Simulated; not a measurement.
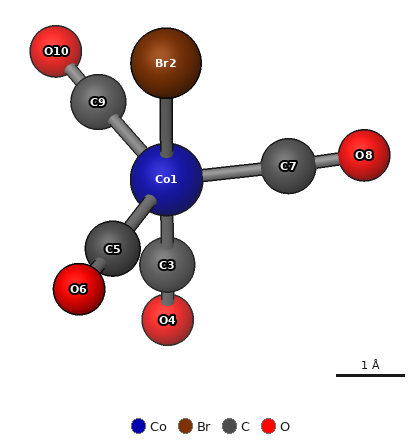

**Figure 1.** The structure (ball-and-stick view, seen at a tilt; atoms are numbered from 1 in the order of the input). Sticks mark near contacts. Bond lengths as drawn: Br–Co 2.40 Å, C–Co 1.76 to 1.82 Å and C–O 1.14 Å.

## Single-point calculation of C4BrCoO4

- system: C4BrCoO4 (CoBr(CO)4)
- method: RHF-MP2, frozen core/def2-TZVP

The geometry comes from this level: PBE0-D4/def2-SVP.

Input:
```yaml
crystal:
  periodic: [false, false, false]
  atoms:
    - {symbol: Co, position_ang: [-0.000779, 0.000700, 0.092485]}
    - {symbol: Br, position_ang: [-0.003812, -0.002444, 2.493701]}
    - {symbol: C, position_ang: [-0.000112, 0.004911, -1.668016]}
    - {symbol: O, position_ang: [0.000255, 0.007754, -2.804685]}
    - {symbol: C, position_ang: [1.810717, -0.001207, 0.243889]}
    - {symbol: O, position_ang: [2.937124, -0.003717, 0.389119]}
    - {symbol: C, position_ang: [-0.907099, 1.568894, 0.244563]}
    - {symbol: O, position_ang: [-1.470591, 2.544308, 0.389367]}
    - {symbol: C, position_ang: [-0.902972, -1.570614, 0.238808]}
    - {symbol: O, position_ang: [-1.462732, -2.548576, 0.380759]}
basis:
  gaussian: {orbitals: def2-TZVP, initial_orbitals: start.molden}
correlation: {method: mp2}
scf: {omitted_lower_state_checks: [starts]}
output: {orbitals: {seedname: orbitals}}
```

Run on 4 threads of Arm Neoverse V2, 23 GiB of memory available, shared host.

Command:
```bash
dft run in.yaml --threads 4 --pin off --events-out ev --progress --plain --max-ram 4787MiB
```

The program's output:
```
Functional definition: HF
  name "HF"
  cite "Fock, Z. Phys. 61, 126 (1930) doi:10.1007/BF01340294"
  parent pbe
  exchange = exact_x
  correlation = 0
these checks for a lower state are left out or cut short: starts
2381 factors; integrals over basis functions are off by at most 1.3e-3 eV
mean field evaluation 1: about -119856.7203 eV, gradient 4.8e1 eV
mean field evaluation 2: about -119860.5175 eV, gradient 3.7e0 eV
mean field evaluation 4: about -119861.7198 eV, gradient 3.1e0 eV
mean field evaluation 8: about -119861.7411 eV, gradient 7.3e-4 eV
mean field -119861.74107595 eV, -4404.8377393349 hartree, gradient 1.8e-6 eV, S^2 0.000000; 0 other end points of the search recorded, 0 dependent functions left out; unrestricted orbitals would lower it
mean field evaluation 16: about -119861.8569 eV, gradient 2.1e-1 eV
22 core orbitals not correlated: weight in the atoms' cores, before any rotation towards them, 1.000 or more for the frozen orbitals, at most 0.000 for the correlated occupied ones
reference -119861.74107595 eV, -4404.8377393349 hartree; 37, 37 occupied and 282, 282 virtual orbitals, 2381 factors
second order -70.25051240 eV of doubles, -0.00000000 eV of singles
Total energy: -119931.99158834 eV, -4407.4193980480 hartree
Checks for a lower state left out: starts
```

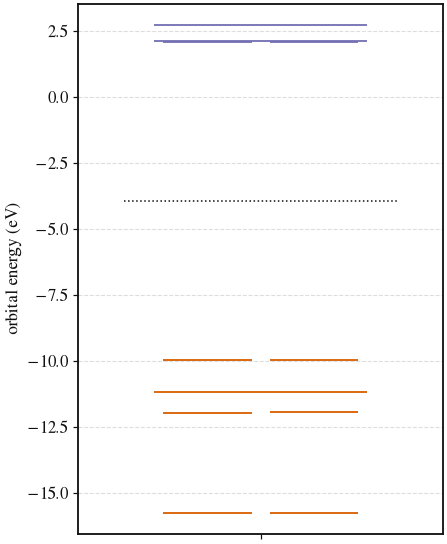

**Figure 2.** Orbital energies near the frontier; the dotted line parts filled from empty levels, and levels within 0.02 eV of each other stand side by side. Highest filled −9.98 eV, lowest empty 2.08 eV, 12.06 eV apart.

Key numbers:

```json
{"quantity": "outcome", "value": "converged"}
{"quantity": "total energy", "value": "−119931.9916 eV"}
{"quantity": "mean-field energy", "value": "−119861.7411 eV"}
{"quantity": "SCF solution under orbital rotations", "value": "stable within restricted orbitals"}
{"quantity": "HOMO", "value": "−9.98 eV"}
{"quantity": "LUMO", "value": "2.08 eV"}
{"quantity": "wall time", "value": "25 s (CPU time 94 s)"}
{"quantity": "peak memory", "value": "1.6 GiB"}
```
